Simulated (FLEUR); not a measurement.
## MnO2 (Pyrolusite): which magnetic order is lowest

Wanted: the moments of MnO2 (Pyrolusite) and the energy of each order that was tried.

Main program and level: FLEUR MaX-R8.1; PBE with U = 4 eV on Mn d; all-electron FLAPW, Dirac cores, scalar-relativistic bands.

**What experiment says.**

“Local electronic structure of dilute hydrogen in beta-MnO2” (2024, arxiv:2401.02109) quotes from earlier work for MnO2, rutile (bulk crystal): moment (ordered Mn moment in helical phase) 2.34 μB [Earlier experimental value quoted in discussion; measurement temperature and sample not …].

This is a report of a sequence of runs, with most program output left out.

**1. Starting point**

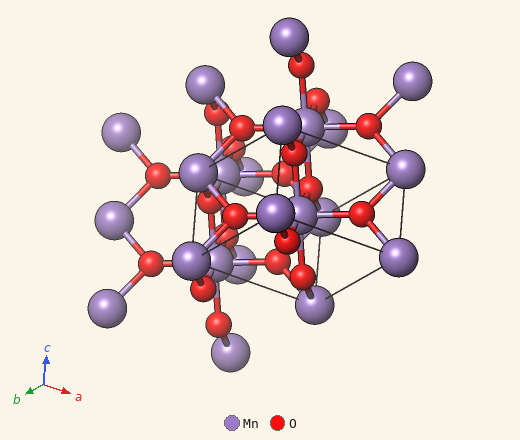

The cell as given, from a free direction (manganese light purple, oxygen red). 1×2×2 cells are drawn. Some periodic images of atoms are drawn too.

Coordinates:

```xyz
6
Lattice="4.3983 0.0000 0.0000 0.0000 4.3983 0.0000 0.0000 0.0000 2.8730" Properties=species:S:1:pos:R:3 pbc="T T T"
Mn    0.0000    0.0000    0.0000
Mn    2.1991    2.1991    1.4365
O     1.3421    1.3421    0.0000
O     0.8570    3.5413    1.4365
O     3.0562    3.0562    0.0000
O     3.5413    0.8570    1.4365
```

**2. Order 1, typed as ferro ++**

The parallel start comes first: it shows whether parallel moments hold. A Hubbard U acts on the open shell, since semilocal functionals spread its electrons too much.

inpgen writes inp.xml from crystal.txt; cutoffs, mixing, functional, smearing and local orbitals are then set in the file. The k list default-1 (kpts.xml, not shown) is a Γ-centred 8×8×8 mesh; where the ranks do not divide the number of points, some are split in two of half the weight.

File inp.xml:

```
<?xml version="1.0" encoding="UTF-8" standalone="no"?>
<fleurInput fleurInputVersion="0.39">
   <comment>
      MnO2
   </comment>
   <calculationSetup>
      <cutoffs Kmax="4.4" Gmax="13.2" GmaxXC="13.2" numbands="0"/>
      <scfLoop itmax="120" minDistance="0.0001" maxIterBroyd="15" imix="Anderson" alpha="0.05" precondParam="0.0" spinf="2.0" sdNocoIR="T"/>
      <coreElectrons ctail="T" frcor="F" kcrel="0" coretail_lmax="0"/>
      <xcFunctional name="pbe" relativisticCorrections="F"/>
      <magnetism jspins="2"/>
      <soc l_soc="F" theta="0.0" phi="0.0" spav="F"/>
      <expertModes spex="0" secvar="F"/>
      <geometryOptimization l_f="F" forcealpha="1.0" forcemix="BFGS" epsdisp="0.00001" epsforce="0.00001"/>
      <ldaU l_linMix="F" mixParam="0.05" spinf="1.0"/>
   </calculationSetup>
   <cell>
      <bzIntegration valenceElectrons="54.0" mode="hist" fermiSmearingEnergy="0.00183747">
         <kPointListSelection listName="default-1"/>
         <xi:include xmlns:xi="http://www.w3.org/2001/XInclude" href="kpts.xml"> </xi:include>
      </bzIntegration>
      <xi:include xmlns:xi="http://www.w3.org/2001/XInclude" href="sym.xml"> </xi:include>
      <bulkLattice scale="1.0">
         <bravaisMatrix>
            <row-1>    8.3115824138281784     0.0000000000000000     0.0000000000000000</row-1>
            <row-2>    0.0000000000000000     8.3115824138281784     0.0000000000000000</row-2>
            <row-3>    0.0000000000000000     0.0000000000000000     5.4291831559758004</row-3>
         </bravaisMatrix>
      </bulkLattice>
   </cell>
   <atomSpecies>
      <species name="Manganese 4.500" element="Mn" atomicNumber="25">
         <mtSphere radius="2.21" gridPoints="731" logIncrement="0.017"/>
         <atomicCutoffs lmax="8" lnonsphr="6"/>
         <electronConfig flipSpins="F">
            <coreConfig>(1s1/2) (2s1/2) (2p1/2) (2p3/2)</coreConfig>
            <valenceConfig>(3s1/2) (3p1/2) (3p3/2) (4s1/2) (3d3/2) (3d5/2)</valenceConfig>
            <stateOccupation state="(3d3/2)" spinUp="1.75" spinDown="0.25"/>
            <stateOccupation state="(3d5/2)" spinUp="3.0" spinDown="0.0"/>
         </electronConfig>
         <energyParameters s="4" p="4" d="3" f="4"/>
         <ldaU l="2" U="4.0" J="0.0" l_amf="F"/>
         <lo type="SCLO" l="0" n="3" eDeriv="0"/>
         <lo type="SCLO" l="1" n="3" eDeriv="0"/>
      </species>
      <species name="Oxygen (O)" element="O" atomicNumber="8">
         <mtSphere radius="1.25" gridPoints="415" logIncrement="0.025"/>
         <atomicCutoffs lmax="6" lnonsphr="4"/>
         <electronConfig flipSpins="F">
            <coreConfig>(1s1/2)</coreConfig>
            <valenceConfig>(2s1/2) (2p1/2) (2p3/2)</valenceConfig>
            <stateOccupation state="(2p1/2)" spinUp="0.666667" spinDown="0.666667"/>
            <stateOccupation state="(2p3/2)" spinUp="1.333333" spinDown="1.333333"/>
         </electronConfig>
         <energyParameters s="2" p="2" d="3" f="4"/>
      </species>
   </atomSpecies>
   <atomGroups>
      <atomGroup species="Manganese 4.500">
         <relPos label="                   1">.0000000000 .0000000000 .0000000000</relPos>
         <relPos label="                   2">1.000/2.000 1.000/2.000 1.000/2.000</relPos>
         <force calculate="T" relaxXYZ="TTT"/>
      </atomGroup>
      <atomGroup species="Oxygen (O)">
         <relPos label="                   3">.3051500000 .3051500000 .0000000000</relPos>
         <relPos label="                   4">.1948500000 -.1948500000 1.000/2.000</relPos>
         <relPos label="                   5">-.3051500000 -.3051500000 .0000000000</relPos>
         <relPos label="                   6">-.1948500000 .1948500000 1.000/2.000</relPos>
         <force calculate="T" relaxXYZ="TTT"/>
      </atomGroup>
   </atomGroups>
   <output dos="F" band="F" slice="F">
      <bandDOS minEnergy="-.5*Htr" maxEnergy="0.5*Htr" sigma="0.015" storeEVData="T"/>
      <plotting iplot="0" polar="F">
         <plot TwoD="T" vec1="  1.0  0.0  0.0" vec2="  0.0  1.0  0.0" vec3="  0.0  0.0  1.0" zero="  0.0  0.0  0.0" file="plot"/>
      </plotting>
      <moessbauerParams electricFieldGradient="F" isomerShift="F" coreHyperfine="F" valenceHyperfine="F"/>
   </output>
</fleurInput>
```

File crystal.txt:

```
MnO2
&input film=F cartesian=F /
4.39830000000  0.00000000000  0.00000000000
0.00000000000  4.39830000000  0.00000000000
0.00000000000  0.00000000000  2.87300000000
1.8897261246
1.0 1.0 1.0

6
25 0.00000000000  0.00000000000  0.00000000000 : 4.500
25 0.50000000000  0.50000000000  0.50000000000 : 4.500
8 0.30515000000  0.30515000000  0.00000000000
8 0.19485000000  0.80515000000  0.50000000000
8 0.69485000000  0.69485000000  0.00000000000
8 0.80515000000  0.19485000000  0.50000000000

&kpt div1=8 div2=8 div3=8 gamma=T /
```

Command:

```bash
OMP_NUM_THREADS=1 inpgen -f crystal.txt > inpgen.log  # inp.xml is then edited as shown
OMP_NUM_THREADS=1 mpirun -n 4 fleur_MPI > fleur.log
```

Wall time 2.2 min (4 MPI ranks of Arm Neoverse V1, shared host); peak memory 0.27 GiB; 8.8 min of CPU time.

Spin moment in the muffin-tin sphere by atom:

| atom | spin moment in the muffin-tin sphere (μB) |
| --- | --- |
| Mn1 | 2.97 |
| Mn2 | 2.97 |
| O3 | -0.01 |
| O4 | -0.01 |
| O5 | -0.01 |
| O6 | -0.01 |

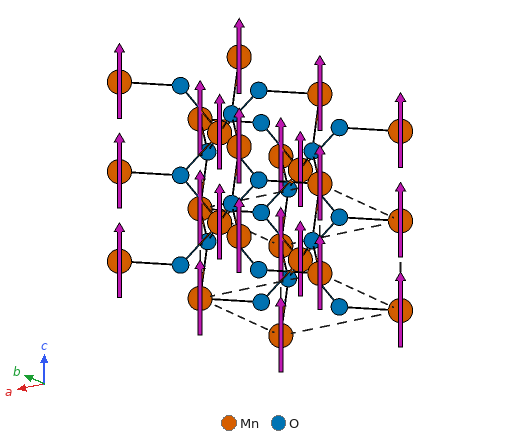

Spin moment in the muffin-tin sphere as arrows, the longest 2.97 μB. Up and down stand for the sign. Arrows give size and sign along the axis of quantisation, drawn up and down the page. 1×2×2 cells are drawn. Some periodic images of atoms are drawn too.

Numbers from this step:

| Quantity | Value |
| --- | --- |
| free energy | -71241.5046 eV |
| program's band gap on this mesh (in a metal only a level spacing) | 0.05983 eV |
| magnetization | 6.011 μB |
| final state | ferromagnetic |

After 27 cycles the largest moment stands at 2.97 μB.

**3. Run 2 (antiferro +-)**

Reversing part of the moments tests the sign of the couplings between them.

inp.xml, as its differences from that of step 2:

```diff
@@ -45,2 +45,16 @@
       </species>
+      <species name="Manganese -4.500" element="Mn" atomicNumber="25">
+         <mtSphere radius="2.21" gridPoints="731" logIncrement="0.017"/>
+         <atomicCutoffs lmax="8" lnonsphr="6"/>
+         <electronConfig flipSpins="F">
+            <coreConfig>(1s1/2) (2s1/2) (2p1/2) (2p3/2)</coreConfig>
+            <valenceConfig>(3s1/2) (3p1/2) (3p3/2) (4s1/2) (3d3/2) (3d5/2)</valenceConfig>
+            <stateOccupation state="(3d3/2)" spinUp="0.25" spinDown="1.75"/>
+            <stateOccupation state="(3d5/2)" spinUp="0.0" spinDown="3.0"/>
+         </electronConfig>
+         <energyParameters s="4" p="4" d="3" f="4"/>
+         <ldaU l="2" U="4.0" J="0.0" l_amf="F"/>
+         <lo type="SCLO" l="0" n="3" eDeriv="0"/>
+         <lo type="SCLO" l="1" n="3" eDeriv="0"/>
+      </species>
       <species name="Oxygen (O)" element="O" atomicNumber="8">
@@ -60,2 +74,5 @@
          <relPos label="                   1">.0000000000 .0000000000 .0000000000</relPos>
+         <force calculate="T" relaxXYZ="TTT"/>
+      </atomGroup>
+      <atomGroup species="Manganese -4.500">
          <relPos label="                   2">1.000/2.000 1.000/2.000 1.000/2.000</relPos>
@@ -65,4 +82,7 @@
          <relPos label="                   3">.3051500000 .3051500000 .0000000000</relPos>
+         <relPos label="                   5">-.3051500000 -.3051500000 .0000000000</relPos>
+         <force calculate="T" relaxXYZ="TTT"/>
+      </atomGroup>
+      <atomGroup species="Oxygen (O)">
          <relPos label="                   4">.1948500000 -.1948500000 1.000/2.000</relPos>
-         <relPos label="                   5">-.3051500000 -.3051500000 .0000000000</relPos>
          <relPos label="                   6">-.1948500000 .1948500000 1.000/2.000</relPos>
```

crystal.txt, as its differences from that of step 2:

```diff
@@ -10,3 +10,3 @@
 25 0.00000000000  0.00000000000  0.00000000000 : 4.500
-25 0.50000000000  0.50000000000  0.50000000000 : 4.500
+25 0.50000000000  0.50000000000  0.50000000000 : -4.500
 8 0.30515000000  0.30515000000  0.00000000000
```

The job ended after 3 min (4 MPI ranks; peak memory 0.33 GiB; 12 min of CPU time).

Spin moment in the muffin-tin sphere by atom:

| atom | spin moment in the muffin-tin sphere (μB) |
| --- | --- |
| Mn1 | 2.88 |
| Mn2 | -2.88 |
| O3 | -0.02 |
| O4 | 0.02 |
| O5 | -0.02 |
| O6 | 0.02 |

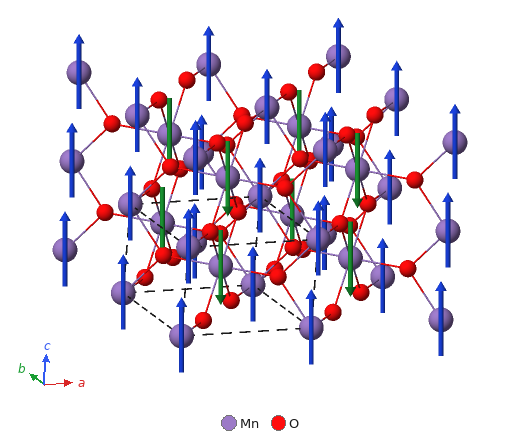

Spin moment in the muffin-tin sphere as arrows, the longest 2.88 μB. Up and down stand for the sign. Arrows give size and sign along the axis of quantisation, drawn up and down the page. The two directions have two colours. 2×2×2 cells are drawn. Some periodic images of atoms are drawn too.

Read from the output:

```yaml
free_energy: -71241.5728 eV
program_s_band_gap_on_this_mesh_in_a_metal_only_a_level_spacing: 0.3450 eV
magnetization: 0 μB
final_state: antiferromagnetic
```

It lies 34.1 meV a seeded atom under the first start, and its largest moment is 2.88 μB against 2.97 μB.

**4. Start 3: antiferro q=(0,1/2,0) +-+-**

An opposed order shows whether neighbours prefer unlike signs.

This order needs a doubled cell of 12 atoms. The mesh is halved along the doubled vector, so that both cells sample the same points. The k list default-1 (kpts.xml, not shown) is a Γ-centred 8×4×8 mesh.

inp.xml, as its differences from that of step 3:

```diff
@@ -17,3 +17,3 @@
    <cell>
-      <bzIntegration valenceElectrons="54.0" mode="hist" fermiSmearingEnergy="0.00183747">
+      <bzIntegration valenceElectrons="108.0" mode="hist" fermiSmearingEnergy="0.00183747">
          <kPointListSelection listName="default-1"/>
@@ -25,3 +25,3 @@
             <row-1>    8.3115824138281784     0.0000000000000000     0.0000000000000000</row-1>
-            <row-2>    0.0000000000000000     8.3115824138281784     0.0000000000000000</row-2>
+            <row-2>    0.0000000000000000    16.6231648276563568     0.0000000000000000</row-2>
             <row-3>    0.0000000000000000     0.0000000000000000     5.4291831559758004</row-3>
@@ -74,2 +74,3 @@
          <relPos label="                   1">.0000000000 .0000000000 .0000000000</relPos>
+         <relPos label="                   3">1.000/2.000 1.000/4.000 1.000/2.000</relPos>
          <force calculate="T" relaxXYZ="TTT"/>
@@ -77,3 +78,4 @@
       <atomGroup species="Manganese -4.500">
-         <relPos label="                   2">1.000/2.000 1.000/2.000 1.000/2.000</relPos>
+         <relPos label="                   2">.0000000000 1.000/2.000 .0000000000</relPos>
+         <relPos label="                   4">1.000/2.000 -1.000/4.000 1.000/2.000</relPos>
          <force calculate="T" relaxXYZ="TTT"/>
@@ -81,4 +83,4 @@
       <atomGroup species="Oxygen (O)">
-         <relPos label="                   3">.3051500000 .3051500000 .0000000000</relPos>
-         <relPos label="                   5">-.3051500000 -.3051500000 .0000000000</relPos>
+         <relPos label="                   5">.3051500000 .1525750000 .0000000000</relPos>
+         <relPos label="                  11">-.1948500000 .0974250000 1.000/2.000</relPos>
          <force calculate="T" relaxXYZ="TTT"/>
@@ -86,4 +88,14 @@
       <atomGroup species="Oxygen (O)">
-         <relPos label="                   4">.1948500000 -.1948500000 1.000/2.000</relPos>
-         <relPos label="                   6">-.1948500000 .1948500000 1.000/2.000</relPos>
+         <relPos label="                   6">.3051500000 -.3474250000 .0000000000</relPos>
+         <relPos label="                  12">-.1948500000 -.4025750000 1.000/2.000</relPos>
+         <force calculate="T" relaxXYZ="TTT"/>
+      </atomGroup>
+      <atomGroup species="Oxygen (O)">
+         <relPos label="                   7">.1948500000 .4025750000 1.000/2.000</relPos>
+         <relPos label="                  10">-.3051500000 -.1525750000 .0000000000</relPos>
+         <force calculate="T" relaxXYZ="TTT"/>
+      </atomGroup>
+      <atomGroup species="Oxygen (O)">
+         <relPos label="                   8">.1948500000 -.0974250000 1.000/2.000</relPos>
+         <relPos label="                   9">-.3051500000 .3474250000 .0000000000</relPos>
          <force calculate="T" relaxXYZ="TTT"/>
```

File crystal.txt:

```
MnO2
&input film=F cartesian=F /
4.39830000000  0.00000000000  0.00000000000
0.00000000000  8.79660000000  0.00000000000
0.00000000000  0.00000000000  2.87300000000
1.8897261246
1.0 1.0 1.0

12
25 0.00000000000  0.00000000000  0.00000000000 : 4.500
25 0.00000000000  0.50000000000  0.00000000000 : -4.500
25 0.50000000000  0.25000000000  0.50000000000 : 4.500
25 0.50000000000  0.75000000000  0.50000000000 : -4.500
8 0.30515000000  0.15257500000  0.00000000000
8 0.30515000000  0.65257500000  0.00000000000
8 0.19485000000  0.40257500000  0.50000000000
8 0.19485000000  0.90257500000  0.50000000000
8 0.69485000000  0.34742500000  0.00000000000
8 0.69485000000  0.84742500000  0.00000000000
8 0.80515000000  0.09742500000  0.50000000000
8 0.80515000000  0.59742500000  0.50000000000

&kpt div1=8 div2=4 div3=8 gamma=T /
```

The job ended after 31 min (4 MPI ranks; peak memory 0.88 GiB).

Spin moment in the muffin-tin sphere by atom:

| atom | spin moment in the muffin-tin sphere (μB) |
| --- | --- |
| Mn1 | 2.92 |
| Mn2 | -2.92 |
| Mn3 | 2.92 |
| Mn4 | -2.92 |
| O5 | -0.01 |
| O6 | 0.01 |
| O7 | -0.01 |
| O8 | 0.01 |
| O9 | 0.01 |
| O10 | -0.01 |
| O11 | -0.01 |
| O12 | 0.01 |

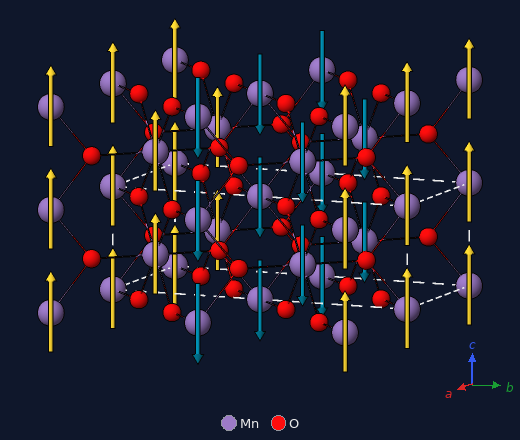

Spin moment in the muffin-tin sphere as arrows, the longest 2.92 μB. Up and down stand for the sign. Arrows give size and sign along the axis of quantisation, drawn up and down the page. The two directions have two colours. 2×1×2 cells are drawn. Some periodic images of atoms are drawn too.

Numbers from this step:

```
free energy                                                       : -142483.1035 eV
program's band gap on this mesh (in a metal only a level spacing) : 0.4576 eV
magnetization                                                     : 0 μB
final state                                                       : antiferromagnetic
```

It lies 23.6 meV a seeded atom under the first start, and its largest moment is 2.92 μB against 2.97 μB.

**5. Start 4: antiferro q=(0,0,1/2) +-+-**

The cell is doubled to 12 atoms to hold this order. The mesh is halved along the doubled vector, so that both cells sample the same points. The k list default-1 (kpts.xml, not shown) is a Γ-centred 8×8×4 mesh.

inp.xml, as its differences from that of step 4:

```diff
@@ -25,4 +25,4 @@
             <row-1>    8.3115824138281784     0.0000000000000000     0.0000000000000000</row-1>
-            <row-2>    0.0000000000000000    16.6231648276563568     0.0000000000000000</row-2>
-            <row-3>    0.0000000000000000     0.0000000000000000     5.4291831559758004</row-3>
+            <row-2>    0.0000000000000000     8.3115824138281784     0.0000000000000000</row-2>
+            <row-3>    0.0000000000000000     0.0000000000000000    10.8583663119516007</row-3>
          </bravaisMatrix>
@@ -74,3 +74,3 @@
          <relPos label="                   1">.0000000000 .0000000000 .0000000000</relPos>
-         <relPos label="                   3">1.000/2.000 1.000/4.000 1.000/2.000</relPos>
+         <relPos label="                   3">1.000/2.000 1.000/2.000 1.000/4.000</relPos>
          <force calculate="T" relaxXYZ="TTT"/>
@@ -78,4 +78,4 @@
       <atomGroup species="Manganese -4.500">
-         <relPos label="                   2">.0000000000 1.000/2.000 .0000000000</relPos>
-         <relPos label="                   4">1.000/2.000 -1.000/4.000 1.000/2.000</relPos>
+         <relPos label="                   2">.0000000000 .0000000000 1.000/2.000</relPos>
+         <relPos label="                   4">1.000/2.000 1.000/2.000 -1.000/4.000</relPos>
          <force calculate="T" relaxXYZ="TTT"/>
@@ -83,4 +83,6 @@
       <atomGroup species="Oxygen (O)">
-         <relPos label="                   5">.3051500000 .1525750000 .0000000000</relPos>
-         <relPos label="                  11">-.1948500000 .0974250000 1.000/2.000</relPos>
+         <relPos label="                   5">.3051500000 .3051500000 .0000000000</relPos>
+         <relPos label="                   7">.1948500000 -.1948500000 1.000/4.000</relPos>
+         <relPos label="                   9">-.3051500000 -.3051500000 .0000000000</relPos>
+         <relPos label="                  11">-.1948500000 .1948500000 1.000/4.000</relPos>
          <force calculate="T" relaxXYZ="TTT"/>
@@ -88,14 +90,6 @@
       <atomGroup species="Oxygen (O)">
-         <relPos label="                   6">.3051500000 -.3474250000 .0000000000</relPos>
-         <relPos label="                  12">-.1948500000 -.4025750000 1.000/2.000</relPos>
-         <force calculate="T" relaxXYZ="TTT"/>
-      </atomGroup>
-      <atomGroup species="Oxygen (O)">
-         <relPos label="                   7">.1948500000 .4025750000 1.000/2.000</relPos>
-         <relPos label="                  10">-.3051500000 -.1525750000 .0000000000</relPos>
-         <force calculate="T" relaxXYZ="TTT"/>
-      </atomGroup>
-      <atomGroup species="Oxygen (O)">
-         <relPos label="                   8">.1948500000 -.0974250000 1.000/2.000</relPos>
-         <relPos label="                   9">-.3051500000 .3474250000 .0000000000</relPos>
+         <relPos label="                   6">.3051500000 .3051500000 1.000/2.000</relPos>
+         <relPos label="                   8">.1948500000 -.1948500000 -1.000/4.000</relPos>
+         <relPos label="                  10">-.3051500000 -.3051500000 1.000/2.000</relPos>
+         <relPos label="                  12">-.1948500000 .1948500000 -1.000/4.000</relPos>
          <force calculate="T" relaxXYZ="TTT"/>
```

File crystal.txt:

```
MnO2
&input film=F cartesian=F /
4.39830000000  0.00000000000  0.00000000000
0.00000000000  4.39830000000  0.00000000000
0.00000000000  0.00000000000  5.74600000000
1.8897261246
1.0 1.0 1.0

12
25 0.00000000000  0.00000000000  0.00000000000 : 4.500
25 0.00000000000  0.00000000000  0.50000000000 : -4.500
25 0.50000000000  0.50000000000  0.25000000000 : 4.500
25 0.50000000000  0.50000000000  0.75000000000 : -4.500
8 0.30515000000  0.30515000000  0.00000000000
8 0.30515000000  0.30515000000  0.50000000000
8 0.19485000000  0.80515000000  0.25000000000
8 0.19485000000  0.80515000000  0.75000000000
8 0.69485000000  0.69485000000  0.00000000000
8 0.69485000000  0.69485000000  0.50000000000
8 0.80515000000  0.19485000000  0.25000000000
8 0.80515000000  0.19485000000  0.75000000000

&kpt div1=8 div2=8 div3=4 gamma=T /
```

Wall time 17 min (4 MPI ranks); peak memory 0.66 GiB; 70 min of CPU time.

This step gave:

```
free energy                                                       : -142483.1149 eV
program's band gap on this mesh (in a metal only a level spacing) : 0.5411 eV
magnetization                                                     : 0 μB
final state                                                       : antiferromagnetic
largest moment                                                    : 2.873 μB
```

It lies 26.4 meV a seeded atom under the first start, and its largest moment is 2.87 μB against 2.97 μB.

(Part 1 of 2 ends here.)

[Logs and program files are shortened in this print: banners, set-up blocks, solver, clock and traceback lines can be left out without a mark of their own.]

[Logs are printed without paths, hosts, clocks, repeated set-up lines and the standing remarks that a program may print on its own settings, such as how far it seeks lower states.]

[Hosts, paths, dates, database ids (printed as entryN), source tags and the programs' standing remarks are cut or masked in the printed files.]

[Where a cell is said to come from a database of computed structures, the database is the Materials Project.]
